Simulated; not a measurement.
# KCrO2: parallel and opposed starts, part 2 of 2

A self-consistent run ends on one state, which hangs on the start. Several orders of KCrO2 are therefore started and their energies compared.

Plane-wave spin-polarised DFT; first run at LDA with U = 3.5 eV on Cr d; each input names its own settings.

So far, largest site moment (μB): step 2 (start 1: ferro +) 2.53; step 3 (start 2: antiferro q=(0,1/2,1/2) +−) 2.49.

In doubt: couplings from runs with rigid moments are approximate, which bears on exchange couplings and what follows from them.

## (4) Order 3, typed as antiferro q=(0,0,1/2) +−

Level of this step: LDA with U = 3.5 eV on Cr d; plane-wave spin-polarised DFT, collinear, default PAW files, self-consistent single point.

A self-consistent run from these starting moments shows which magnetic state they lead to.

The shells start from the occupation matrices of the lowest run so far, in the hope that the orders share one orbital state.

The cell is doubled to 8 atoms to hold this order.

This run holds the same structure in another cell (b 12.435 → 6.218 Å, c 12.057 → 12.435 Å, α 14.2 → 28.3°, β 24.8 → 28.3°).

Contents of input.yaml:

```yaml
crystal:
  lattice:
    - [1.522125, 0.8787992785, 5.9640666667]
    - [-1.522125, 0.8787992785, 5.9640666667]
    - [0.0, -3.515197114, 11.9281333334]
  atoms:
    - { symbol: K, position: [0.0, 0.0, 0.0] }
    - { symbol: K, position: [0.0, 0.0, 0.5] }
    - { symbol: Cr, position: [0.5, 0.5, 0.25], spin: 3.0 }
    - { symbol: Cr, position: [0.5, 0.5, 0.75], spin: -3.0 }
    - { symbol: O, position: [0.2241, 0.2241, 0.11205] }
    - { symbol: O, position: [0.2241, 0.2241, 0.61205] }
    - { symbol: O, position: [0.7759, 0.7759, 0.38795] }
    - { symbol: O, position: [0.7759, 0.7759, 0.88795] }
magnetization:
  spin_polarized: true
kpoints:
  mp_grid: { grid: [10, 10, 5] }
hamiltonian:
  xc: lda
  hubbard:
    occupation_matrices:
      a1_more:
        matrix:
          - [0.9895, 0.0, 0.0, 0.0, 0.0]
          - [0.0, 0.6065, 0.0, 0.0, 0.3097]
          - [0.0, 0.0, 0.6065, 0.3097, 0.0]
          - [0.0, 0.0, 0.3097, 0.739, 0.0]
          - [0.0, 0.3097, 0.0, 0.0, 0.739]
      a1_less:
        matrix:
          - [0.0797, 0.0, 0.0, 0.0, 0.0]
          - [0.0, 0.1654, 0.0, 0.0, -0.0697]
          - [0.0, 0.0, 0.1654, -0.0697, 0.0]
          - [0.0, 0.0, -0.0697, 0.1436, 0.0]
          - [0.0, -0.0697, 0.0, 0.0, 0.1436]
    sites:
      - { site: 2, l: d, u_eff: 3.5, starting_ns: [{ spin: up, occupation_matrix: a1_more }, { spin: down, occupation_matrix: a1_less }] }
      - { site: 3, l: d, u_eff: 3.5, starting_ns: [{ spin: up, occupation_matrix: a1_less }, { spin: down, occupation_matrix: a1_more }] }
scf:
  occupations: { method: fermi_dirac, width: 0.1 }
  lower_state_search: "off"
checkpoint:
  write: ground.run
  compress: false
  write_wavefunctions: false
  write_every: 100000
```

Launch:

```
dft run input.yaml --threads 2 --pin off --max-ram 5120MiB --backend cpu --events-out ev --progress --plain --runs-dir out
```

Numbers of over 12 decimals in the logs are rounded to 6 here.

Output:

```text
[...]
Crystal: 8 atoms, lattice volume = 95.733 Å³
Basis set: ecut = 420 eV, 1883 PW (Γ), FFT grids on a1−a2, a2, −a1−a2+a3
Bands: 46, of which v1, the nominal top of the filled ones, is band 35 counted from 1 (34 counted from 0)
Symmetry: 4 space group operations
[...]
k-points: 141 of 500
[...]
Starting moments: Σ|m| = 6 μB on 2 of 8 sites
[...]
Free energy (F): -11859.965509 eV
[...]
Internal energy: -11859.965509 eV  (E = F + TS)
E sigma→0 (E₀):  -11859.965509 eV
Entropy (-TS):   -0.000001 eV (-0.000 meV/atom)
Fermi energy:    11.098155 eV
[...]
--- Specified on-site occupations, and those of the state reported ---
  electrons in the specified blocks: 8.7564 specified, 8.7572 found
[...]
Occupation matrices written to <dir>
[key lines of the parts left out:]
SCF converged after 13 iterations
Magnetization: 0.0000 μB (35.0000 up, 35.0000 down)
```

Run time: 24 s. Hardware: 2 threads of Arm Neoverse V2, shared host; peak memory 1.1 GiB; 46 s of CPU time.

Site moment by atom:

```csv
atom,site moment (μB)
K1,0.00
K2,0.00
Cr3,2.49
Cr4,-2.49
O5,-0.01
O6,0.01
O7,-0.01
O8,0.01
```

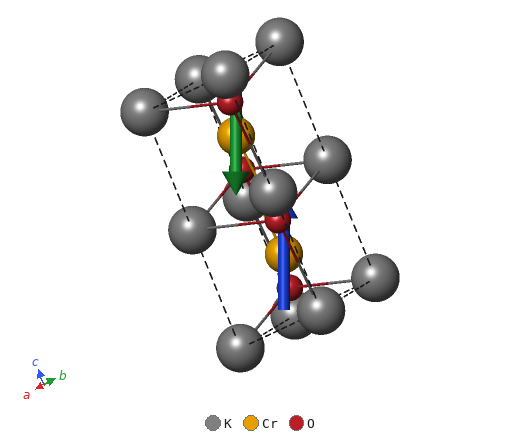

Site moment as arrows, the longest 2.49 μB. Up and down stand for the sign. Arrows give size and sign along the axis of quantisation, drawn up and down the page. The two directions have two colours. Bonds to atoms that aren't drawn are left out. Some periodic images of atoms are drawn too.

The run ends antiferromagnetic, with moments up to 2.49 μB, 2.70 meV an atom above the first run in free energy.

## (5) Start 4: antiferro q=(1/2,1/2,1/2) +−

The shells start from the occupation matrices of the lowest run so far, in the hope that the orders share one orbital state.

This order needs a doubled cell of 8 atoms.

This run holds the same structure in another cell (a 6.218 → 12.435 Å, b 6.218 → 12.057 Å, c 12.435 → 12.057 Å, α 28.3 → 14.5°, β 28.3 → 14.2°, γ 28.3 → 14.2°).

input.yaml, the sections that differ from step 4:

```yaml
crystal:
  lattice:
    - [3.04425, 1.757598557, 11.9281333334]
    - [0.0, 1.757598557, 11.9281333334]
    - [1.522125, -0.8787992785, 11.9281333334]
  atoms:
    - { symbol: K, position: [0.0, 0.0, 0.0] }
    - { symbol: K, position: [0.5, 0.0, 0.0] }
    - { symbol: Cr, position: [0.75, 0.5, 0.5], spin: 3.0 }
    - { symbol: Cr, position: [0.25, 0.5, 0.5], spin: -3.0 }
    - { symbol: O, position: [0.88795, 0.2241, 0.2241] }
    - { symbol: O, position: [0.38795, 0.2241, 0.2241] }
    - { symbol: O, position: [0.61205, 0.7759, 0.7759] }
    - { symbol: O, position: [0.11205, 0.7759, 0.7759] }
kpoints:
  mp_grid: { grid: [5, 10, 10] }
# magnetization, hamiltonian, scf, checkpoint: as in step 4
```

Output:

```text
[...]
Crystal: 8 atoms, lattice volume = 95.733 Å³
Basis set: ecut = 420 eV, 1869 PW (Γ)
Bands: 46, of which v1, the nominal top of the filled ones, is band 35 counted from 1 (34 counted from 0)
Symmetry: 12 space group operations
[...]
k-points: 58 of 500
[...]
Starting moments: Σ|m| = 6 μB on 2 of 8 sites
[...]
Free energy (F): -11859.987521 eV
[...]
Internal energy: -11859.987520 eV  (E = F + TS)
E sigma→0 (E₀):  -11859.987521 eV
Entropy (-TS):   -0.000001 eV (-0.000 meV/atom)
Fermi energy:    11.201199 eV
[...]
--- Specified on-site occupations, and those of the state reported ---
  electrons in the specified blocks: 8.7564 specified, 8.7558 found
[...]
Occupation matrices written to <dir>
[key lines of the parts left out:]
SCF converged after 13 iterations
Magnetization: 0.0000 μB (35.0000 up, 35.0000 down)
```

The job ended after 12 s (2 threads; peak memory 0.98 GiB).

The run ends antiferromagnetic, with moments up to 2.53 μB.

## (6) Run 5 (ferro +)

The same order again, its shells started from the orbital state of the lowest run.

Contents of input.yaml:

```yaml
crystal:
  lattice:
    - [1.522125, 0.8787992785, 5.9640666667]
    - [-1.522125, 0.8787992785, 5.9640666667]
    - [0.0, -1.757598557, 5.9640666667]
  atoms:
    - { symbol: K, position: [0.0, 0.0, 0.0] }
    - { symbol: Cr, position: [0.5, 0.5, 0.5], spin: 3.0 }
    - { symbol: O, position: [0.2241, 0.2241, 0.2241] }
    - { symbol: O, position: [0.7759, 0.7759, 0.7759] }
magnetization:
  spin_polarized: true
kpoints:
  mp_grid: { grid: [10, 10, 10] }
hamiltonian:
  xc: lda
  hubbard:
    occupation_matrices:
      a1_more:
        matrix:
          - [0.9895, 0.0, 0.0, 0.0, 0.0]
          - [0.0, 0.6064, 0.0, 0.0, 0.3097]
          - [0.0, 0.0, 0.6064, 0.3097, 0.0]
          - [0.0, 0.0, 0.3097, 0.739, 0.0]
          - [0.0, 0.3097, 0.0, 0.0, 0.739]
      a1_less:
        matrix:
          - [0.0798, 0.0, 0.0, 0.0, 0.0]
          - [0.0, 0.1654, 0.0, 0.0, -0.0697]
          - [0.0, 0.0, 0.1654, -0.0697, 0.0]
          - [0.0, 0.0, -0.0697, 0.1436, 0.0]
          - [0.0, -0.0697, 0.0, 0.0, 0.1436]
    sites:
      - { site: 1, l: d, u_eff: 3.5, starting_ns: [{ spin: up, occupation_matrix: a1_more }, { spin: down, occupation_matrix: a1_less }] }
scf:
  occupations: { method: fermi_dirac, width: 0.1 }
  lower_state_search: "off"
checkpoint:
  write: ground.run
  compress: false
  write_wavefunctions: false
  write_every: 100000
```

Output:

```text
[...]
Crystal: 4 atoms, lattice volume = 47.867 Å³
Basis set: ecut = 420 eV, 949 PW (Γ), FFT grids on a1−a3, a2−a3, a3
Bands: 23, of which v1, the nominal top of the filled ones, is band 18 counted from 1 (17 counted from 0)
Symmetry: 12 space group operations
[...]
k-points: 116 of 1000
[...]
Starting moments: Σ|m| = 3 μB on 1 of 4 sites
[...]
Free energy (F): -5929.993563 eV
[...]
Internal energy: -5929.993563 eV  (E = F + TS)
E sigma→0 (E₀):  -5929.993563 eV
Entropy (-TS):   -0.000001 eV (-0.000 meV/atom)
Fermi energy:    11.193821 eV
[...]
--- Specified on-site occupations, and those of the state reported ---
  electrons in the specified blocks: 4.3781 specified, 4.3779 found
[...]
Occupation matrices written to <dir>
[key lines of the parts left out:]
SCF converged after 12 iterations
Magnetization: 3.0000 μB (19.0000 up, 16.0000 down)
```

It took 6.9 s on 2 threads; peak memory 0.49 GiB.

The run ends ferromagnetic, with moments up to 2.53 μB.

It ends on the same state as the earlier run of this order.

## (7) Start 6: antiferro q=(0,0,1/2) +−

The same order again, its shells started from the orbital state of the lowest run.

Edit input.yaml of step 6 so:

```diff
@@ -4,8 +4,12 @@
     - [-1.522125, 0.8787992785, 5.9640666667]
-    - [0.0, -1.757598557, 5.9640666667]
+    - [0.0, -3.515197114, 11.9281333334]
   atoms:
     - { symbol: K, position: [0.0, 0.0, 0.0] }
-    - { symbol: Cr, position: [0.5, 0.5, 0.5], spin: 3.0 }
-    - { symbol: O, position: [0.2241, 0.2241, 0.2241] }
-    - { symbol: O, position: [0.7759, 0.7759, 0.7759] }
+    - { symbol: K, position: [0.0, 0.0, 0.5] }
+    - { symbol: Cr, position: [0.5, 0.5, 0.25], spin: 3.0 }
+    - { symbol: Cr, position: [0.5, 0.5, 0.75], spin: -3.0 }
+    - { symbol: O, position: [0.2241, 0.2241, 0.11205] }
+    - { symbol: O, position: [0.2241, 0.2241, 0.61205] }
+    - { symbol: O, position: [0.7759, 0.7759, 0.38795] }
+    - { symbol: O, position: [0.7759, 0.7759, 0.88795] }
 magnetization:
@@ -13,3 +17,3 @@
 kpoints:
-  mp_grid: { grid: [10, 10, 10] }
+  mp_grid: { grid: [10, 10, 5] }
 hamiltonian:
@@ -33,3 +37,4 @@
     sites:
-      - { site: 1, l: d, u_eff: 3.5, starting_ns: [{ spin: up, occupation_matrix: a1_more }, { spin: down, occupation_matrix: a1_less }] }
+      - { site: 2, l: d, u_eff: 3.5, starting_ns: [{ spin: up, occupation_matrix: a1_more }, { spin: down, occupation_matrix: a1_less }] }
+      - { site: 3, l: d, u_eff: 3.5, starting_ns: [{ spin: up, occupation_matrix: a1_less }, { spin: down, occupation_matrix: a1_more }] }
 scf:
```

Output:

```text
[...]
Crystal: 8 atoms, lattice volume = 95.733 Å³
Basis set: ecut = 420 eV, 1883 PW (Γ), FFT grids on a1−a2, a2, −a1−a2+a3
Bands: 46, of which v1, the nominal top of the filled ones, is band 35 counted from 1 (34 counted from 0)
Symmetry: 4 space group operations
[...]
k-points: 141 of 500
[...]
Starting moments: Σ|m| = 6 μB on 2 of 8 sites
[...]
Free energy (F): -11859.965509 eV
[...]
Internal energy: -11859.965509 eV  (E = F + TS)
E sigma→0 (E₀):  -11859.965509 eV
Entropy (-TS):   -0.000001 eV (-0.000 meV/atom)
Fermi energy:    11.098155 eV
[...]
--- Specified on-site occupations, and those of the state reported ---
  electrons in the specified blocks: 8.7562 specified, 8.7572 found
[...]
Occupation matrices written to <dir>
[key lines of the parts left out:]
SCF converged after 13 iterations
Magnetization: 0.0000 μB (35.0000 up, 35.0000 down)
```

Elapsed: 23 s, on 2 threads; peak memory 1.1 GiB; 45 s of CPU time.

The run ends antiferromagnetic, with moments up to 2.49 μB, 2.70 meV an atom above the first run in free energy.

It ends on the same state as the earlier run of this order.

## (8) Start 7: antiferro q=(0,1/2,1/2) +−

An open shell under U can end in several orbital states, so this order is run again from the occupation matrices of the lowest run so far.

input.yaml, the sections that differ from step 7:

```yaml
crystal:
  lattice:
    - [1.522125, 0.8787992785, 5.9640666667]
    - [-3.04425, 1.757598557, 11.9281333334]
    - [-1.522125, -0.8787992785, 11.9281333334]
  atoms:
    - { symbol: K, position: [0.0, 0.0, 0.0] }
    - { symbol: K, position: [0.0, 0.5, 0.0] }
    - { symbol: Cr, position: [0.5, 0.0, 0.5], spin: 3.0 }
    - { symbol: Cr, position: [0.5, 0.5, 0.5], spin: -3.0 }
    - { symbol: O, position: [0.2241, 0.0, 0.2241] }
    - { symbol: O, position: [0.2241, 0.5, 0.2241] }
    - { symbol: O, position: [0.7759, 0.0, 0.7759] }
    - { symbol: O, position: [0.7759, 0.5, 0.7759] }
kpoints:
  mp_grid: { grid: [10, 5, 10] }
# magnetization, hamiltonian, scf, checkpoint: as in step 7
```

Output:

```text
[...]
Crystal: 8 atoms, lattice volume = 95.733 Å³
Basis set: ecut = 420 eV, 1893 PW (Γ), FFT grids on a1, a2−a3, −2a1+a3
Bands: 46, of which v1, the nominal top of the filled ones, is band 35 counted from 1 (34 counted from 0)
Symmetry: 4 space group operations
[...]
k-points: 156 of 500
[...]
Starting moments: Σ|m| = 6 μB on 2 of 8 sites
[...]
Free energy (F): -11859.965347 eV
[...]
Internal energy: -11859.965347 eV  (E = F + TS)
E sigma→0 (E₀):  -11859.965347 eV
Entropy (-TS):   -0.000001 eV (-0.000 meV/atom)
Fermi energy:    11.092366 eV
[...]
--- Specified on-site occupations, and those of the state reported ---
  electrons in the specified blocks: 8.7562 specified, 8.7572 found
[...]
Occupation matrices written to <dir>
[key lines of the parts left out:]
SCF converged after 13 iterations
Magnetization: 0.0000 μB (35.0000 up, 35.0000 down)
```

Wall time 26 s (2 threads); peak memory 1.2 GiB; 51 s of CPU time.

The run ends antiferromagnetic, with moments up to 2.49 μB, 2.72 meV an atom above the first run in free energy.

It ends on the same state as the earlier run of this order.

## (9) Ranking

Lowest of the starts tried; no proof of the ground state. Ranking, by row:

```csv
typed order,final state,order kept,energy over the lowest (meV an atom),energy (meV a magnetic atom),largest moment (μB),net moment (μB a cell),atoms
"antiferro q=(1/2,1/2,1/2) +-",antiferromagnetic,yes,0,0,2.528,0,8
ferro +,ferromagnetic,yes,0.049,0.197,2.528,3,4
"antiferro q=(0,0,1/2) +-",antiferromagnetic,yes,2.752,11.01,2.487,0,8
"antiferro q=(0,1/2,1/2) +-",antiferromagnetic,yes,2.772,11.09,2.487,0,8
```

## (10) Check by the couplings

Couplings from a run on the lowest state (rigid moments), the nearest shells, then any above a tenth of the largest J:

```csv
pair,distance (Å),mean J (meV),range within the shell (meV)
Cr–Cr,3.04,1.70,0
Cr–Cr,5.27,-0.00363,0
Cr–Cr,6.09,-0.305,0
Cr–Cr,6.22,-0.00583,0
Cr–Cr,6.92,-0.00749,0
Cr–Cr,7.56,-0.00216,0
Cr–Cr,8.05,0.00311,0
Cr–Cr,8.70,2.7e-4,0
```

With E = −Σ J e·e over ordered pairs, summed pair by pair out to 11.05 Å, the orders cost (meV a magnetic atom):

```csv
typed order,self-consistent,from the couplings
"antiferro q=(1/2,1/2,1/2) +-",0.0,0.0
ferro +,0.2,0.3
"antiferro q=(0,0,1/2) +-",11.0,13.6
"antiferro q=(0,1/2,1/2) +-",11.1,13.7
```

## (11) Results

```
lowest state found                : antiferromagnetic (typed antiferro q=(1/2,1/2,1/2) +−)
largest site moment in that state : 2.53 μB
net moment a cell in that state   : 0 μB
next state                        : ferromagnetic, 0.197 meV a magnetic atom higher
```

**Reading.** Of the runs that finished, the antiferromagnetic state from the start «antiferro q=(1/2,1/2,1/2) +−» lies lowest, with moments up to 2.53 μB, 0.20 meV a magnetic atom below the next, a ferromagnetic state. The two lowest states lie so close that the mesh, the functional or spin–orbit coupling could swap them. The moments on Cr change by no more than 2 % between the orders, so they keep their size. The couplings rank the orders as the self-consistent runs do; the largest miss is 2.64 meV, on an order at 11.1 meV.

What this leaves open: Only 4 distinct end states were reached, which is no proof of the ground state: further patterns and wavevectors are not in the ranking. The cell is a database entry; whether it is the phase that this substance takes at low temperature was not checked, so the results belong to this structure alone. The program's own search for lower states was off in the run that this rests on.

[Logs and program files are shortened in this print: banners, set-up blocks, solver, clock and traceback lines can be left out without a mark of their own.]

[Logs are printed without paths, hosts, clocks, repeated set-up lines and the standing remarks that a program may print on its own settings, such as how far it seeks lower states.]

[Hosts, paths, dates, database ids (printed as entryN), source tags and the programs' standing remarks are cut or masked in the printed files.]

[Where a cell is said to come from a database of computed structures, the database is the Materials Project.]
